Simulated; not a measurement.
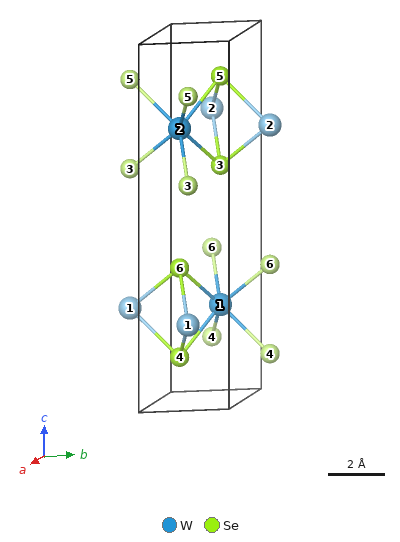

The structure (ball-and-stick view of the cell of the calculation, seen slightly off an axis; neighbours outside the cell are drawn fainter; atoms are numbered from 1 in the order of the input). Near neighbours in the crystal (not all of them lie inside the picture): W has 6 Se at 2.53 Å; Se has 3 W at 2.53 Å.

## Single-point calculation, with input and output: WSe$_{2}$

- system: WSe$_{2}$ (P6₃/mmc, 6 atoms in the cell)
- method: DFT, r2SCAN, PAW with the program's default frozen-core files, scalar-relativistic; levels and slopes about the band extrema at the converged density, no spin polarisation

The structure derives from an entry of the Crystallography Open Database. Figures and captions count atoms from 1; the log counts them from 0 in places.

### The input
```yaml
crystal:
  lattice:
    - [3.31525524149, 0.0, 0.0]
    - [-1.65762762075, 2.87109525916, 0.0]
    - [0.0, 0.0, 13.71303966665]
  atoms:
    - { symbol: W, position: [0.333333333333, 0.666666666667, 0.25] }
    - { symbol: W, position: [0.666666666667, 0.333333333333, 0.75] }
    - { symbol: Se, position: [0.333333333333, 0.666666666667, 0.628837147515] }
    - { symbol: Se, position: [0.666666666667, 0.333333333333, 0.128837147515] }
    - { symbol: Se, position: [0.333333333333, 0.666666666667, 0.871162852485] }
    - { symbol: Se, position: [0.666666666667, 0.333333333333, 0.371162852485] }
kpoints:
  mp_grid: { grid: [6, 6, 2] }
scf:
  occupations: { method: fixed }
hamiltonian:
  xc: r2scan
  pseudopotentials: { kind: paw }
output:
  eigenstates:
    kpoints:
      - [0.178865268, 0.178865265, 2.0e-09]
      - [0.181503465, 0.177546167, 2.0e-09]
      - [0.184141661, 0.176227069, 2.0e-09]
      - [0.189418054, 0.173588872, 2.0e-09]
      - [0.176227072, 0.180184363, 2.0e-09]
      - [0.173588876, 0.181503461, 2.0e-09]
      - [0.168312483, 0.184141658, 2.0e-09]
      - [0.178865268, 0.18115001, 2.0e-09]
      - [0.178865268, 0.183434755, 2.0e-09]
      - [0.178865268, 0.188004245, 2.0e-09]
      - [0.178865268, 0.17658052, 2.0e-09]
      - [0.178865268, 0.174295775, 2.0e-09]
      - [0.178865268, 0.169726285, 2.0e-09]
      - [0.178865268, 0.178865265, 0.010912492]
      - [0.178865268, 0.178865265, 0.021824982]
      - [0.178865268, 0.178865265, 0.043649963]
      - [0.178865268, 0.178865265, -0.010912489]
      - [0.178865268, 0.178865265, -0.021824979]
      - [0.178865268, 0.178865265, -0.043649959]
      - [0.180730755, 0.17954808, 2.0e-09]
      - [0.182596241, 0.180230896, 2.0e-09]
      - [0.186327214, 0.181596527, 2.0e-09]
      - [0.176999782, 0.17818245, 2.0e-09]
      - [0.175134295, 0.177499634, 2.0e-09]
      - [0.171403322, 0.176134003, 2.0e-09]
      - [0.180730755, 0.176316963, 2.0e-09]
      - [0.182596241, 0.173768661, 2.0e-09]
      - [0.186327214, 0.168672057, 2.0e-09]
      - [0.176999782, 0.181413567, 2.0e-09]
      - [0.175134295, 0.183961869, 2.0e-09]
      - [0.171403322, 0.189058473, 2.0e-09]
      - [0.180730755, 0.177932522, 0.007716298]
      - [0.182596241, 0.176999779, 0.015432593]
      - [0.186327214, 0.175134292, 0.030865185]
      - [0.176999782, 0.179798008, -0.007716294]
      - [0.175134295, 0.180730751, -0.01543259]
      - [0.171403322, 0.182596238, -0.030865182]
      - [0.178865268, 0.180480824, 0.007716298]
      - [0.178865268, 0.182096382, 0.015432593]
      - [0.178865268, 0.1853275, 0.030865185]
      - [0.178865268, 0.177249706, -0.007716294]
      - [0.178865268, 0.175634148, -0.01543259]
      - [0.178865268, 0.17240303, -0.030865182]
      - [0.333333333, 0.333333333, 0.0]
      - [0.33597153, 0.332014235, 0.0]
      - [0.338609726, 0.330695137, 0.0]
      - [0.343886119, 0.328056941, 0.0]
      - [0.330695137, 0.334652431, 0.0]
      - [0.328056941, 0.33597153, 0.0]
      - [0.322780548, 0.338609726, 0.0]
      - [0.333333333, 0.335618078, 0.0]
      - [0.333333333, 0.337902823, 0.0]
      - [0.333333333, 0.342472313, 0.0]
      - [0.333333333, 0.331048588, 0.0]
      - [0.333333333, 0.328763843, 0.0]
      - [0.333333333, 0.324194353, 0.0]
      - [0.333333333, 0.333333333, 0.01091249]
      - [0.333333333, 0.333333333, 0.02182498]
      - [0.333333333, 0.333333333, 0.043649961]
      - [0.333333333, 0.333333333, -0.01091249]
      - [0.333333333, 0.333333333, -0.02182498]
      - [0.333333333, 0.333333333, -0.043649961]
      - [0.33519882, 0.334016149, 0.0]
      - [0.337064306, 0.334698964, 0.0]
      - [0.340795279, 0.336064595, 0.0]
      - [0.331467847, 0.332650518, 0.0]
      - [0.32960236, 0.331967702, 0.0]
      - [0.325871387, 0.330602072, 0.0]
      - [0.33519882, 0.33240059, 0.007716296]
      - [0.337064306, 0.331467847, 0.015432592]
      - [0.340795279, 0.32960236, 0.030865183]
      - [0.331467847, 0.334266077, -0.007716296]
      - [0.32960236, 0.33519882, -0.015432592]
      - [0.325871387, 0.337064306, -0.030865183]
      - [0.333333333, 0.334948892, 0.007716296]
      - [0.333333333, 0.336564451, 0.015432592]
      - [0.333333333, 0.339795568, 0.030865183]
      - [0.334856497, 0.33389085, 0.006300329]
      - [0.33637966, 0.334448366, 0.012600658]
      - [0.339425987, 0.335563399, 0.025201317]
      - [0.33181017, 0.332775817, -0.006300329]
      - [0.330287007, 0.3322183, -0.012600658]
      - [0.32724068, 0.331103267, -0.025201317]
      - [0.0, 0.0, 0.0]
      - [0.002638196, -0.001319098, 0.0]
      - [0.005276393, -0.002638196, 0.0]
      - [0.010552785, -0.005276393, 0.0]
      - [0.0, 0.002284745, 0.0]
      - [0.0, 0.00456949, 0.0]
      - [0.0, 0.00913898, 0.0]
      - [0.0, 0.0, 0.01091249]
      - [0.0, 0.0, 0.02182498]
      - [0.0, 0.0, 0.043649961]
      - [0.001865486, 0.000682815, 0.0]
      - [0.003730973, 0.001365631, 0.0]
      - [0.007461946, 0.002731262, 0.0]
      - [0.001865486, -0.000932743, 0.007716296]
      - [0.003730973, -0.001865486, 0.015432592]
      - [0.007461946, -0.003730973, 0.030865183]
      - [0.0, 0.001615559, 0.007716296]
      - [0.0, 0.003231117, 0.015432592]
      - [0.0, 0.006462235, 0.030865183]
      - [0.001523163, 0.000557516, 0.006300329]
      - [0.003046327, 0.001115033, 0.012600658]
      - [0.006092653, 0.002230066, 0.025201317]
      - [0.333333333, 0.333333333, 0.0]
      - [0.33597153, 0.332014235, 0.0]
      - [0.338609726, 0.330695137, 0.0]
      - [0.343886119, 0.328056941, 0.0]
      - [0.330695137, 0.334652431, 0.0]
      - [0.328056941, 0.33597153, 0.0]
      - [0.322780548, 0.338609726, 0.0]
      - [0.333333333, 0.335618078, 0.0]
      - [0.333333333, 0.337902823, 0.0]
      - [0.333333333, 0.342472313, 0.0]
      - [0.333333333, 0.331048588, 0.0]
      - [0.333333333, 0.328763843, 0.0]
      - [0.333333333, 0.324194353, 0.0]
      - [0.333333333, 0.333333333, 0.01091249]
      - [0.333333333, 0.333333333, 0.02182498]
      - [0.333333333, 0.333333333, 0.043649961]
      - [0.333333333, 0.333333333, -0.01091249]
      - [0.333333333, 0.333333333, -0.02182498]
      - [0.333333333, 0.333333333, -0.043649961]
      - [0.33519882, 0.334016149, 0.0]
      - [0.337064306, 0.334698964, 0.0]
      - [0.340795279, 0.336064595, 0.0]
      - [0.331467847, 0.332650518, 0.0]
      - [0.32960236, 0.331967702, 0.0]
      - [0.325871387, 0.330602072, 0.0]
      - [0.33519882, 0.33240059, 0.007716296]
      - [0.337064306, 0.331467847, 0.015432592]
      - [0.340795279, 0.32960236, 0.030865183]
      - [0.331467847, 0.334266077, -0.007716296]
      - [0.32960236, 0.33519882, -0.015432592]
      - [0.325871387, 0.337064306, -0.030865183]
      - [0.333333333, 0.334948892, 0.007716296]
      - [0.333333333, 0.336564451, 0.015432592]
      - [0.333333333, 0.339795568, 0.030865183]
      - [0.334856497, 0.33389085, 0.006300329]
      - [0.33637966, 0.334448366, 0.012600658]
      - [0.339425987, 0.335563399, 0.025201317]
      - [0.33181017, 0.332775817, -0.006300329]
      - [0.330287007, 0.3322183, -0.012600658]
      - [0.32724068, 0.331103267, -0.025201317]
    de_dk: true
    e_range: [-3, 4.380001669241]
checkpoint:
  read: ck
```

Launch command:
```bash
dft run input.yaml --threads 1 --pin off --max-ram 3072MiB --backend cpu --events-out ev --progress --plain --runs-dir out
```

### What the program printed
```
Engine: dft, x86_64-unknown-linux-gnu
Pseudopotentials: kind: paw
Pseudopotential: W, paw, valence charge 14, recommended cutoff 500 eV (meta_gga), W.paw
Pseudopotential: Se, paw, valence charge 16, recommended cutoff 500 eV (meta_gga), Se.paw
Functional definition: r2SCAN
  parameter k0 = 0.174
  parameter k1 = 0.065
  parameter a1 = 4.9479
  exchange = r2scan_x(k0 = k0, k1 = k1, a1 = a1)
  correlation = r2scan_c
Crystal: 6 atoms, lattice volume = 130.526 Å³
Basis set: ecut = 500 eV, 3291 PW (Γ), exchange–correlation on 100×100×432 points (64 copies of the dense FFT grid, shifted against one another)
Bands: 56, of which v1, the nominal top of the filled ones, is band 46 counted from 1 (45 counted from 0)
Symmetry: 24 space group operations
Space group: P63/mmc (ITA 194), of the structure as read, at distance tolerance 5.1e-5 Å
k-points: 14 of 72
Non-local potential: W, projectors of the file, l = 0: 3, l = 1: 2, l = 2: 2, l = 3: 1
Non-local potential: Se, projectors of the file, l = 0: 2, l = 1: 2, l = 2: 3, l = 3: 1
PAW form: soft (Blöchl's): semilocal exchange-correlation on the pseudo side does not see the compensation charge
PAW frozen core: W, regenerated for the run's functional (the file was generated under x = pbe(κ = 0.804, μ = 0.2195149727645171), c = pbe(β = 0.06672455060314922))
PAW frozen core: Se, regenerated for the run's functional (the file was generated under x = pbe(κ = 0.804, μ = 0.2195149727645171), c = pbe(β = 0.06672455060314922))
PAW one-centre angular grid: W, 590 points (default); XC on 160 Gauss nodes
PAW one-centre angular grid: Se, 590 points (default); XC on 160 Gauss nodes
Initial density: read from a saved state, or passed on in memory by an earlier SCF of this step, an earlier step, the calling program or the single point that the run made first
Stability of the state it starts from, as read at its close in the unpolarized treatment: not read negative (Ritz values of 1 − χ₀K, real part plus size of imaginary part, from 0.91 to 0.93, by its mixing steps under the symmetry group of the SCF that read it)
Initial wavefunctions: pseudopotential atomic-orbital guess
Functional: x = r2scan, c = r2scan; τ floored in thin density (d = 2e-4 eV/Å³)
iter 1 solved again at ethr=2.84e-8 eV; its pass at ethr=3.10e-3 eV (dr2=2.61e-5 eV) is discarded
SCF iter   1: F=—  HF=-42710.777845 eV  |F-HF|=—  |Δ(HF+E_count)|=         —  Δρ=3.86e-7  dr2=2.91e-10  dr2_τ=1.13e-11  ethr=2.84e-8  ⟨swp⟩=4.0  Hψ=4540  notcnv=0  defer=110
eigensolver tolerance schedule: the retry pair's looser diagonalisation over-reported the residual by 89625.27 of it (diagonalisation noise at 4.56 of the residual, at the tolerance the schedule requests for it); recorded, not acted on — ethr = c·dr2/N_el stays at c = 1.0e-1
preconditioner: auto → Resta (q_TF=auto, 2.574 Å⁻¹)  ε∞=5.3  [insulator: Δε(μ)=1.346 eV  Ē_g=9.376 eV  n_scr=40 (ndim 8)  ℏωp=19.5 eV  f_vac=0.124  ε∞_Penn≈5.3]
SCF iter   2: F=—  HF=-42710.777932 eV  |F-HF|=—  |Δ(HF+E_count)|=   8.73e-5  Δρ=2.11e-7  dr2=7.09e-11  dr2_τ=1.55e-11  ethr=1.00e-12  ⟨swp⟩=4.0  Hψ=2181  notcnv=0  defer=82
SCF iter   3: F=—  HF=-42710.777932 eV  |F-HF|=—  |Δ(HF+E_count)|=  7.28e-12  Δρ=1.29e-7  dr2=2.86e-11  dr2_τ=1.31e-12  ethr=1.00e-12  ⟨swp⟩=1.0  Hψ=746  notcnv=0  defer=82
SCF iter   4: F=—  HF=-42710.777932 eV  |F-HF|=—  |Δ(HF+E_count)|=  7.28e-12  Δρ=8.94e-8  dr2=1.41e-11  dr2_τ=5.52e-13  ethr=1.00e-12  ⟨swp⟩=1.0  Hψ=746  notcnv=0  defer=82
SCF iter   5: F=-42710.777932 eV  HF=-42710.777932 eV  |F-HF|=2.91e-11  |Δ(HF+E_count)|=  1.46e-11  Δρ=5.13e-8  dr2=5.00e-12  dr2_τ=1.79e-13  ethr=1.00e-12  ⟨swp⟩=9.4  Hψ=2348  notcnv=0
SCF 1 converged in 5 iterations: F = -42710.777932 eV  dr2 = 5.00e-12
  greatest PAW one-centre occupation: 1.000 electrons in one spin orbital (limit 2), on the Se atom at site 4 (counted from 0), in its partial waves of l = 2
NSCF: frozen V_eff on 145 k-points
SCF converged after 5 iterations
Free energy (F): -42710.777932 eV
Harris-Foulkes:  -42710.777932 eV  (|F-HF|=2.91e-11)
Internal energy: -42710.777932 eV  (E = F + TS)
E sigma→0 (E₀):  -42710.777932 eV
Fermi energy:    11.439467 eV
--- Per-component energies (eV) ---
  E_band       = -1878.841683
  E_kinetic    = 1379.535059
  E_local      = -12688.730760  (includes V_loc(G=0)·N_el)
  E_nonlocal   = -2376.505564
  E_hartree    = 6072.340992
  E_xc         = -892.506565
  E_vxc        = -944.480098  (∫ρ·V_xc dr)
  E_paw        = -24887.517901  (= ΣΔE_a)
  E_vpaw       = 559.060069  (= ΣTr[D̂ρ^β])
  E_aug_tail   = -0.000961  (compensation charges beyond the density's cutoff)
  E_vtau       = 47.598773  (kinetic-family band-sum trace: ∫τ·v_τ [+ j·A + Jᵃ·Aᵃ] dr)
  E_ewald      = -9309.157253
  E_core_change = -8.234979  (= ΣΔE_core)
  E_smearing   = -0.000000  (= −TS)
  E_closure    = 0.000000  (closes the sum)
  Σ components = -42710.777932   (vs F -42710.777932, Δ=0.00e0)
--- Band table (eV; the first three rows and the last of 14) ---
  k-point 0: bands = ["-64.6975", "-64.6975", "-37.1619", "-37.1619", "-37.1619", "-37.1619", "-37.1612", "-37.1612", "-37.1611", "-37.1611", "-37.1298", "-37.1298", "-37.1298", "-37.1298", "-37.1284", "-37.1284", "-37.1283", "-37.1283", "-37.1156", "-37.1155", "-37.1129", "-37.1128", "-28.3249", "-28.3249", "-28.2153", "-28.2153", "-28.2153", "-28.2153", "-4.2252", "-4.1111", "-2.9097", "-2.7085", "4.4657", "5.1412", "8.2013", "8.6707", "8.6707", "8.6785", "8.6785", "9.8302", "9.8302", "9.8540", "9.8540", "9.9501", "10.5980", "11.4395", "14.2912", "14.2912", "14.3142", "14.3142", "14.4325", "14.4325", "14.5286", "14.5286", "16.3636", "17.0129"]
  k-point 1: bands = ["-64.6975", "-64.6975", "-37.1619", "-37.1619", "-37.1619", "-37.1619", "-37.1612", "-37.1612", "-37.1612", "-37.1612", "-37.1298", "-37.1298", "-37.1298", "-37.1298", "-37.1283", "-37.1283", "-37.1283", "-37.1283", "-37.1155", "-37.1155", "-37.1129", "-37.1129", "-28.3249", "-28.3249", "-28.2153", "-28.2153", "-28.2153", "-28.2153", "-4.1718", "-4.1718", "-2.8061", "-2.8061", "4.7662", "4.7662", "8.6746", "8.6746", "8.6746", "8.6746", "8.9344", "8.9344", "9.8421", "9.8421", "9.8421", "9.8421", "11.1953", "11.1953", "14.2984", "14.2984", "14.2984", "14.2984", "14.4847", "14.4847", "14.4847", "14.4847", "16.7024", "16.7024"]
  k-point 2: bands = ["-64.6949", "-64.6949", "-37.1617", "-37.1617", "-37.1614", "-37.1614", "-37.1607", "-37.1607", "-37.1600", "-37.1600", "-37.1300", "-37.1300", "-37.1300", "-37.1299", "-37.1291", "-37.1290", "-37.1285", "-37.1284", "-37.1151", "-37.1150", "-37.1124", "-37.1122", "-28.3124", "-28.3124", "-28.2741", "-28.2741", "-28.2289", "-28.2289", "-3.8124", "-3.7005", "-2.6991", "-2.5191", "4.9789", "5.6451", "7.5902", "7.6207", "7.7094", "8.4515", "9.0442", "9.0651", "9.2263", "9.2594", "9.5973", "10.2260", "10.5366", "10.8803", "13.3472", "13.8877", "13.9134", "13.9713", "14.0986", "14.1780", "14.8643", "14.9620", "17.8296", "18.5734"]
  k-point 13: bands = ["-64.6858", "-64.6858", "-37.1602", "-37.1602", "-37.1587", "-37.1587", "-37.1585", "-37.1585", "-37.1583", "-37.1583", "-37.1319", "-37.1319", "-37.1307", "-37.1307", "-37.1296", "-37.1296", "-37.1295", "-37.1295", "-37.1133", "-37.1133", "-37.1103", "-37.1103", "-28.3900", "-28.3900", "-28.3626", "-28.3626", "-28.2687", "-28.2687", "-1.8515", "-1.8515", "-1.6972", "-1.6972", "5.6532", "5.6532", "5.7505", "5.7505", "6.7025", "6.7025", "7.1939", "7.1939", "7.8665", "7.8665", "8.7477", "8.7477", "11.2091", "11.2091", "12.8623", "12.8623", "14.2614", "14.2614", "14.9087", "14.9087", "16.2643", "16.2643", "17.8533", "17.8533"]
```

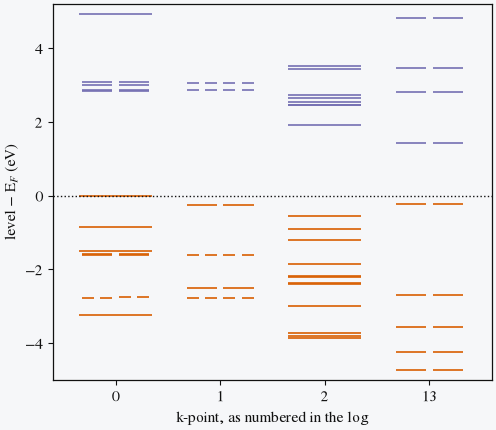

Kohn–Sham levels near the Fermi level (dotted) at the few k-points that the log prints; levels within 0.02 eV of each other stand side by side. Among these points the highest filled and lowest empty levels are 1.42 eV apart; the gap on the full mesh, 1.35 eV, has an edge at a point that isn't printed.

### Results in brief

```tsv
quantity	value
outcome	converged
space group (tolerance 0.01 Å)	P6₃/mmc (194)
electrons treated	92
free energy	−42710.7779 eV
Fermi energy	11.439 eV
gap on the k-point mesh	1.35 eV
hardware	1 thread of Intel Xeon (Sapphire Rapids), 64 GiB of memory available, shared host
wall time	50 s
peak memory	1 GiB
```

### Remarks

Spin–orbit coupling is left out, which matters for W.
